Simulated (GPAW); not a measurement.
## Core-hole calculation of the Se K edge in Cu2Se (Berzelianite, F-43m)

What does one-electron theory with a core hole give for the Se K edge of Cu2Se (Berzelianite, F-43m)?

Main program and level: GPAW 26.7.0; X-ray absorption from dipole matrix elements to empty bands, plane-wave PAW PBE.

The database entry behind the starting cell is an old determination (1945), so it need not match the best structure at ambient conditions.

### Step 1. Set-up

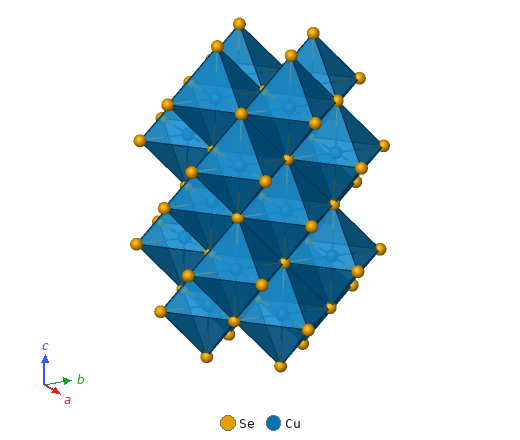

Start, viewed slightly off an axis; selenium orange, copper blue. 1×1×2 cells are drawn. This picture shows the conventional cell, with its axes. Some periodic images of atoms are drawn too.

### Step 2. The field without a hole

A plain self-consistent run shows whether there is a gap, which decides the set-up of the core-hole run.

Input file scf.py:

```python
import numpy as np
from ase import Atoms
from ase.parallel import parprint, paropen
from gpaw import GPAW, PW, FermiDirac, Mixer, MixerDif, setup_paths
from gpaw.test import gen
setup_paths.insert(0, '.')
gen('Se', name='nch1s', xcname='PBE', corehole=(1, 0, 0), write_xml=True)
from gpaw.mpi import world
world.barrier()

atoms = Atoms('SeCu2',
    cell=[[0, 2.92, 2.92],
     [2.92, 0, 2.92],
     [2.92, 2.92, 0]],
    scaled_positions=[[0, 0, 0],
     [0.5, 0.5, 0.5],
     [0.75, 0.75, 0.75]],
    pbc=True)
atoms.calc = calc = GPAW(legacy_gpaw=True, mode=PW(430, force_complex_dtype=True), xc='PBE', setups={0: 'nch1s'},
    kpts={'size': (7, 7, 7), 'gamma': True}, occupations=FermiDirac(0.05),
    charge=0, mixer=Mixer(0.1, 5, 50), maxiter=150,
    convergence={'density': 0.0001, 'eigenstates': 1e-6}, txt='scf.txt')
energy = atoms.get_potential_energy() + calc.get_reference_energy()
ef = calc.get_fermi_level()
out = dict(energy=energy, fermi=ef, forces=atoms.get_forces().tolist())
parprint(f'all-electron energy {energy:.4f} eV, Fermi level {ef:.4f} eV')
ev = np.array([[calc.get_eigenvalues(k, s) for k in range(len(calc.get_ibz_k_points()))] for s in range(calc.get_number_of_spins())])
out['homo'], out['lumo'], out['counts'] = ev[ev < ef].max(), ev[ev > ef].min(), sorted(set((ev < ef).sum((0, 2)).tolist()))
out['filled'] = (ev[:, 0] < ef).sum(1).tolist()
import json
with paropen('out.json', 'w') as f:
    json.dump(out, f)
```

Started as:

```sh
> OMP_NUM_THREADS=1 mpirun -n 4 gpaw python scf.py
```

Numbers of over 12 decimals in the logs are rounded to 6 here.

Output:

```text
Input parameters:
  convergence: {density: 0.0001,
                eigenstates: 1e-06}
  kpts: {gamma: True,
         size: (7, 7, 7)}
  maxiter: 150
  mixer: {backend: pulay,
          beta: 0.1,
          method: separate,
          nmaxold: 5,
          weight: 50}
  mode: {ecut: 430.0,
         force_complex_dtype: True,
         name: pw}
  occupations: {fixmagmom: False,
                name: fermi-dirac,
                width: 0.05}
  setups: {0: nch1s}
  xc: PBE

Initialize ...

[... PAW data sets ...]

Reference energy: -156146.436659  # eV

Spin-paired calculation

[... convergence settings ...]
Symmetries present (total): 24
  [... symmetry matrices ...]

343 k-points: 7 x 7 x 7 Monkhorst-Pack grid
20 k-points in the irreducible part of the Brillouin zone
       k-points in crystal coordinates                weights
   0:     0.00000000    0.00000000    0.00000000          1/343
   1:     0.14285714    0.14285714    0.00000000          6/343
   2:     0.14285714    0.14285714    0.14285714          8/343
   3:     0.28571429    0.14285714    0.14285714         12/343
   4:     0.28571429    0.28571429    0.00000000          6/343
   5:     0.28571429    0.28571429    0.14285714         24/343
   6:     0.28571429    0.28571429    0.28571429          8/343
   7:     0.42857143   -0.28571429   -0.28571429         12/343
   8:     0.42857143    0.28571429   -0.42857143         48/343
   9:     0.42857143    0.28571429   -0.28571429         24/343
          ...
  19:     0.42857143    0.42857143    0.42857143          8/343

Wave functions: Plane wave expansion
  Cutoff energy: 430.000 eV
  Number of coefficients (min, max): 965, 1018
  Pulay-stress correction: 0.000000 eV/Ang^3 (de/decut=0.000000)
  Using FFTW library
  Wavefunction extrapolation:
    Improved wavefunction reuse through dual PAW basis

Occupation numbers: Fermi-Dirac:
  width: 0.0500  # eV

Eigensolver
   Davidson(niter=2)

Densities:
  Coarse grid: 20*20*20 grid
  Fine grid: 40*40*40 grid
  Total Charge: 0.000000

Density mixing:
  Method: separate
  Backend: pulay
  Linear mixing parameter: 0.1
  old densities: 5
  Width of damping distribution: 1.1
  Damping of long wavelength oscillations: 50

[... Hamiltonian set-up ...]
Number of atoms: 3
Number of atomic orbitals: 22
Number of bands in calculation: 21
Number of valence electrons: 28
Bands to converge: occupied

... initialized

Initializing position-dependent things.

Density initialized from atomic densities
Creating initial wave functions:
  21 bands from LCAO basis set

                     Cu

                Cu

       Se

Atomic positions and initial magnetic moments

Positions:
   0 Se     0.000000    0.000000    0.000000    ( 0.0000,  0.0000,  0.0000)
   1 Cu     2.920000    2.920000    2.920000    ( 0.0000,  0.0000,  0.0000)
   2 Cu     4.380000    4.380000    4.380000    ( 0.0000,  0.0000,  0.0000)

Unit cell:
           periodic     x           y           z      points  spacing
  1. axis:    yes    0.000000    2.920000    2.920000    20     0.1686
  2. axis:    yes    2.920000    0.000000    2.920000    20     0.1686
  3. axis:    yes    2.920000    2.920000    0.000000    20     0.1686

  Lengths:   4.129504   4.129504   4.129504
  Angles:   60.000000  60.000000  60.000000

Effective grid spacing dv^(1/3) = 0.1839

iter:   1   -11.725814
iter:   2   -10.827753   -1.72  -1.34
iter:   3   -10.602987   -1.76  -1.52
iter:   4   -10.590569   -2.63  -1.67
iter:   5   -10.579132   -3.31  -1.96
iter:   6   -10.577966c  -4.01  -2.89
iter:   7   -10.578538c  -3.88  -2.91
iter:   8   -10.577753c  -4.25  -3.11
iter:   9   -10.577772c  -5.78  -3.78
iter:  10   -10.577751c  -6.55c -3.93
iter:  11   -10.577732c  -6.00  -4.00
iter:  12   -10.577732c  -7.47c -4.39c

Converged after 12 iterations.

Dipole moment: (2.318271, 2.318271, 2.318271) |e|*Ang

Energy contributions relative to reference atoms: (reference = -156146.436659)

Kinetic:        -10.343034
Potential:       +6.751236
External:        +0.000000
XC:              -7.224733
Entropy (-ST):   -0.005085
Local:           +0.241341
SIC:             +0.000000
--------------------------
Free energy:    -10.580274
Extrapolated:   -10.577732

Showing only first 2 kpts
 Kpt  Band  Eigenvalues  Occupancy
  0    12      6.53939    1.97650
  0    13      6.53939    1.97649
  0    14      6.53939    1.97649
  0    15     12.12744    0.00000

  1    12      6.30971    1.99976
  1    13      6.30971    1.99976
  1    14      7.57218    0.00000
  1    15     10.90904    0.00000

Fermi level: 6.76099

No gap
No difference between direct/indirect transitions

Forces in eV/Ang:
  0 Se   -0.00000    0.00000   -0.00000
  1 Cu    0.00000   -0.00000   -0.00000
  2 Cu   -0.00000    0.00000   -0.00000
Scalar-relativistic atomic PBE calculation for Se (Selenium, Z=34)
Core hole in 1s state (1s occupation: 2.0)
600 radial gridpoints.
|------------------------------------------------|
|------------------------------------------------|
[... the atom generator's iteration count ...]

Energy contributions:
-------------------------
Kinetic:    +2477.789467
XC:           -87.790224
Potential:  -4819.259293
-------------------------
Total:      -2429.260050

state      eigenvalue         ekin         rmax
-----------------------------------------------
1s^2.0 :  -459.242753   587.200225        0.029
2s^2.0 :   -59.035804   114.329805        0.165
2p^6.0 :   -51.951958   111.151680        0.132
3s^2.0 :    -7.842399    26.895981        0.502
3p^6.0 :    -5.622421    24.303443        0.500
3d^10.0:    -1.952373    19.200755        0.453
4s^2.0 :    -0.634914     3.625453        1.511
4p^4.0 :    -0.239319     2.237064        1.809
-----------------------------------------------
(units: Bohr and Hartree)

Generating PAW setup
Kinetic energy of the core from tauc = 2492.234147824692
Cutoffs:
rc(s)=1.600
rc(p)=1.900
rc(d)=1.600
rc(vbar)=1.440
rc(comp)=1.600
rc(nct)=1.900

Kinetic energy of the core states: 2461.590304
Charge: 0.0
Core electrons: 28.0
Valence electrons: 6.0
Pseudo-core charge: 1.078259
Shape function alpha=3.906
Pseudo-electron charge 7.368440
state    eigenvalue         norm
--------------------------------
4s(2) :    -0.634914     1.091049
*s    :     0.365086
4p(4) :    -0.239319     1.027021
*p    :     0.760681
*d    :     0.000000
--------------------------------

Diagonalizing with gridspacing h=0.050

state   all-electron     PAW
-------------------------------
4s:      -0.634914    -0.635422
4p:      -0.239319    -0.239692
*d:                    0.039336
*f:                    0.072876
-------------------------------
all-electron energy -156157.0144 eV, Fermi level 6.7610 eV
```

The job ended after 5.8 s (4 MPI ranks of AMD EPYC 7R43, shared host; peak memory 0.16 GiB; 22 s of CPU time).

The mesh shows no gap, so the system is treated as a metal and the core electron is put at the Fermi level (neutral cell).

### Step 3. Spectrum without a core hole, Se atom 1

Without a hole the spectrum is the empty density of states of the right symmetry on the absorber, weighted by matrix elements. It needs only the small cell and serves as the baseline. The data set with a hole of occupation 0 only carries the core orbital.

The absorber has 4 Cu at 2.53 Å and 6 Cu at 2.92 Å (10-fold, site symmetry -43m).

Input file xas.py:

```python
import numpy as np
from ase import Atoms
from ase.parallel import parprint, paropen
from gpaw import GPAW, PW, FermiDirac, Mixer, MixerDif, setup_paths
from gpaw.test import gen
setup_paths.insert(0, '.')
gen('Se', name='nch1s', xcname='PBE', corehole=(1, 0, 0), write_xml=True)
from gpaw.mpi import world
world.barrier()

atoms = Atoms('SeCu2',
    cell=[[0, 2.92, 2.92],
     [2.92, 0, 2.92],
     [2.92, 2.92, 0]],
    scaled_positions=[[0, 0, 0],
     [0.5, 0.5, 0.5],
     [0.75, 0.75, 0.75]],
    pbc=True)
atoms.calc = calc = GPAW(legacy_gpaw=True, mode=PW(430, force_complex_dtype=True), xc='PBE', setups={0: 'nch1s'},
    kpts={'size': (10, 10, 10), 'gamma': True}, occupations=FermiDirac(0.1),
    charge=0, mixer=Mixer(0.1, 5, 50), maxiter=150,
    convergence={'density': 0.0001, 'eigenstates': 1e-6}, txt='scf.txt')
energy = atoms.get_potential_energy() + calc.get_reference_energy()
ef = calc.get_fermi_level()
out = dict(energy=energy, fermi=ef, forces=atoms.get_forces().tolist())
parprint(f'all-electron energy {energy:.4f} eV, Fermi level {ef:.4f} eV')
ev = np.array([[calc.get_eigenvalues(k, s) for k in range(len(calc.get_ibz_k_points()))] for s in range(calc.get_number_of_spins())])
out['homo'], out['lumo'], out['counts'] = ev[ev < ef].max(), ev[ev > ef].min(), sorted(set((ev < ef).sum((0, 2)).tolist()))
out['filled'] = (ev[:, 0] < ef).sum(1).tolist()

from ase.units import Ha
from gpaw.xas import dipole_matrix_elements
nb = int(calc.get_number_of_electrons() / 2) + 33
top = nb
nscf = calc.fixed_density(kpts={'size': (8, 8, 8), 'gamma': True},
    convergence={'eigenstates': 1.0}, txt='nscf.txt')
nscf.diagonalize_full_hamiltonian(nbands=nb)
cell = atoms.cell.array
ops = [cell.T @ U.T @ np.linalg.inv(cell.T) for U in nscf.wfs.kd.symmetry.op_scc]
E = np.arange(-25, 34, 0.1)
fwhm = np.interp(E, [4, 25], [2.33, 3.5])
Y, X, zero, highest = 0, 0, 1e9, 1e9
for spin in range(nscf.get_number_of_spins()):
    wfs = nscf.wfs
    mine = wfs.bd.get_slice()  # this rank's bands
    A = dipole_matrix_elements(wfs.setups[0])
    eps = np.zeros((wfs.kd.nibzkpts, nb))
    d = np.zeros((3, A.shape[1], wfs.kd.nibzkpts, nb), complex)
    for kpt in wfs.kpt_u:
        if kpt.s == spin and 0 in kpt.P_ani:
            eps[kpt.k, mine] = kpt.eps_n * Ha
            d[:, :, kpt.k, mine] = (kpt.weight * wfs.nspins / 2) ** 0.5 * np.inner(A, kpt.P_ani[0])
    world.sum(eps)
    world.sum(d)
    T = np.einsum('amkn,bmkn->abkn', d, d.conj()).real
    T = sum(np.einsum('ai,ijkn,bj->abkn', R, T, R) for R in ops) / len(ops)
    empty = eps > ef
    zero, highest = min(zero, eps[empty].min()), min(highest, eps[:, top - 1].min())
    lines = [(eps, T, empty)] if spin == 0 else lines + [(eps, T, empty)]
for eps, T, empty in lines:
    f = np.einsum('aakn->akn', T).reshape(3, -1)
    x = eps.ravel() - zero
    w = np.interp(x, E, fwhm) / 2.35482
    g = np.exp(-0.5 * ((E[:, None] - x) / w) ** 2) / (w * (2 * np.pi) ** 0.5)
    Y = Y + (f * empty.ravel()) @ g.T
    X = X + (f * ~empty.ravel()) @ g.T
out.update(E=E.round(2).tolist(), xas=Y.tolist(), xes=X.tolist(), zero=zero, valid=highest - zero, nk=len(eps), nb=nb)
for i in range(0, len(E), 10):
    parprint(f'{E[i]:7.2f}', *(f'{v:10.3e}' for v in Y[:, i]))
import json
with paropen('out.json', 'w') as f:
    json.dump(out, f)
```

Started as:

```sh
> OMP_NUM_THREADS=1 mpirun -n 4 gpaw python xas.py
```

Output:

```text
Input parameters:
  convergence: {density: 0.0001,
                eigenstates: 1e-06}
  kpts: {gamma: True,
         size: (10, 10, 10)}
  maxiter: 150
  mixer: {backend: pulay,
          beta: 0.1,
          method: separate,
          nmaxold: 5,
          weight: 50}
  mode: {ecut: 430.0,
         force_complex_dtype: True,
         name: pw}
  occupations: {fixmagmom: False,
                name: fermi-dirac,
[...]
*p    :     0.760681
*d    :     0.000000
--------------------------------

Diagonalizing with gridspacing h=0.050

state   all-electron     PAW
-------------------------------
4s:      -0.634914    -0.635422
4p:      -0.239319    -0.239692
*d:                    0.039336
*f:                    0.072876
-------------------------------
all-electron energy -156157.0210 eV, Fermi level 6.8372 eV
[...]
32.00  9.220e-08  9.220e-08  9.220e-08
  33.00  8.784e-08  8.784e-08  8.784e-08
[key lines of the parts left out:]
Converged after 10 iterations.
Dipole moment: (2.318735, 2.318735, 2.318735) |e|*Ang
Free energy:    -10.592593
Fermi level: 6.83723
```

The job ended after 16 s (4 MPI ranks; peak memory 0.3 GiB).

The Se K spectrum, Se atom 1, no core hole (energy from the lowest empty level; intensity scaled to a mean of 1 over the first 20 eV):

```
E (eV)  intensity
  -2.0       0.01
  -0.5       0.19
   1.0       0.74
   2.5       1.20
   4.0       1.81
   5.5       1.95
   7.0       1.52
   8.5       0.83
  10.0       0.46
  11.5       0.55
  13.0       0.76
  14.5       0.90
  16.0       0.91
  17.5       0.81
  19.0       0.68
  20.5       0.75
  22.0       0.86
  23.5       0.91
  25.0       0.93
  26.5       0.86
  28.0       0.81
  29.5       0.95
  31.0       0.97
```

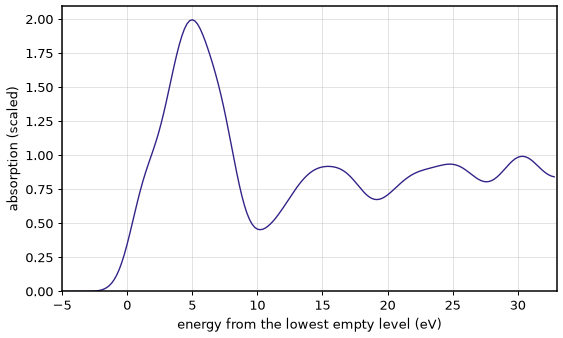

The Se K edge, Se atom 1, no core hole: main maxima at 5.0, 15.4 and 24.8 eV.

Main maxima below 30 eV (height): 5.0 eV (2.00), 15.4 eV (0.92) and 24.8 eV (0.94). A K edge sees empty p states on the absorber.

The same matrix elements for filled bands give the Se K emission of Se atom 1 (ground-state approximation; energy from the lowest empty level, largest value 1):

```csv
E (eV),emission
-24.0,0.00
-22.5,0.00
-21.0,0.00
-19.5,0.00
-18.0,0.00
-16.5,0.00
-15.0,0.00
-13.5,0.00
-12.0,0.00
-10.5,0.00
-9.0,0.01
-7.5,0.20
-6.0,0.71
-4.5,0.97
-3.0,0.47
-1.5,0.49
0.0,0.34
1.5,0.04
3.0,0.00
```

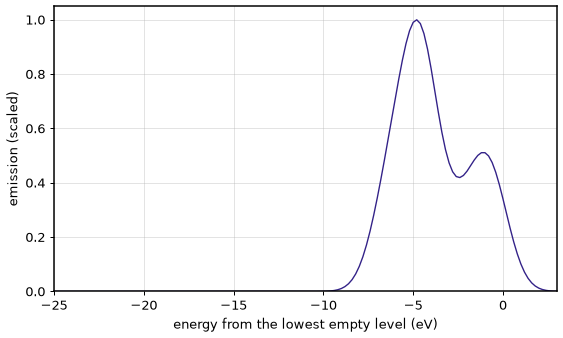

X-ray emission from the filled bands.

Emission maxima: -4.8 eV (1.00) and -1.0 eV (0.51).

### Step 4. Supercell without a hole, the energy reference

The photon energy needs a difference of total energies, so the cell and mesh of the coming hole run are first run without a hole.

scf.py: that of step 2 with these lines changed.

```diff
@@ -10,12 +10,21 @@
 
-atoms = Atoms('SeCu2',
-    cell=[[0, 2.92, 2.92],
-     [2.92, 0, 2.92],
-     [2.92, 2.92, 0]],
+atoms = Atoms('Se4Cu8',
+    cell=[[0, 0, 5.84],
+     [5.84, 0, 0],
+     [0, 5.84, 0]],
     scaled_positions=[[0, 0, 0],
+     [0, 0.5, 0.5],
+     [0.5, 0.5, 0],
+     [0.5, 0, 0.5],
      [0.5, 0.5, 0.5],
-     [0.75, 0.75, 0.75]],
+     [0.5, 0, 0],
+     [0, 0, 0.5],
+     [0, 0.5, 0],
+     [0.75, 0.75, 0.75],
+     [0.75, 0.25, 0.25],
+     [0.25, 0.25, 0.75],
+     [0.25, 0.75, 0.25]],
     pbc=True)
 atoms.calc = calc = GPAW(legacy_gpaw=True, mode=PW(430, force_complex_dtype=True), xc='PBE', setups={0: 'nch1s'},
-    kpts={'size': (7, 7, 7), 'gamma': True}, occupations=FermiDirac(0.05),
+    kpts={'size': (4, 4, 4), 'gamma': True}, occupations=FermiDirac(0.1),
     charge=0, mixer=Mixer(0.1, 5, 50), maxiter=150,
```

Started as:

```sh
> OMP_NUM_THREADS=1 mpirun -n 4 gpaw python scf.py
```

Output:

```text
Input parameters:
  convergence: {density: 0.0001,
                eigenstates: 1e-06}
  kpts: {gamma: True,
         size: (4, 4, 4)}
  maxiter: 150
  mixer: {backend: pulay,
          beta: 0.1,
          method: separate,
          nmaxold: 5,
          weight: 50}
  mode: {ecut: 430.0,
         force_complex_dtype: True,
         name: pw}
  occupations: {fixmagmom: False,
                name: fermi-dirac,
[...]
4s(2) :    -0.634914     1.091049
*s    :     0.365086
4p(4) :    -0.239319     1.027021
*p    :     0.760681
*d    :     0.000000
--------------------------------

Diagonalizing with gridspacing h=0.050

state   all-electron     PAW
-------------------------------
4s:      -0.634914    -0.635422
4p:      -0.239319    -0.239692
*d:                    0.039336
*f:                    0.072876
-------------------------------
all-electron energy -624628.0871 eV, Fermi level 6.8275 eV
[key lines of the parts left out:]
Converged after 12 iterations.
Dipole moment: (-0.000000, -0.000000, -0.000000) |e|*Ang
Free energy:    -42.375967
Fermi level: 6.82749
```

Wall time 16 s (4 MPI ranks); peak memory 0.22 GiB; 62 s of CPU time.

Reference energy: -624628.087 eV with the cores included.

[end of part 1 of 2]

[Banner, clock and machine lines of the logs are left out without a mark of their own.]

[Logs are printed without paths, hosts, clocks, repeated set-up lines and the standing remarks that a program may print on its own settings, such as how far it seeks lower states.]

[Hosts, paths, dates, database ids (printed as entryN), source tags and the programs' standing remarks are cut or masked in the printed files.]

[Lists of maxima count a maximum above −3 eV only where it reaches 4 % of the highest in the window and stands out from its surroundings by 2 % of it (1.5 % where it reaches 55 %); shoulders and weaker maxima are passed over, and of the rest the first, up to two pre-edge ones and the few strongest are named.]
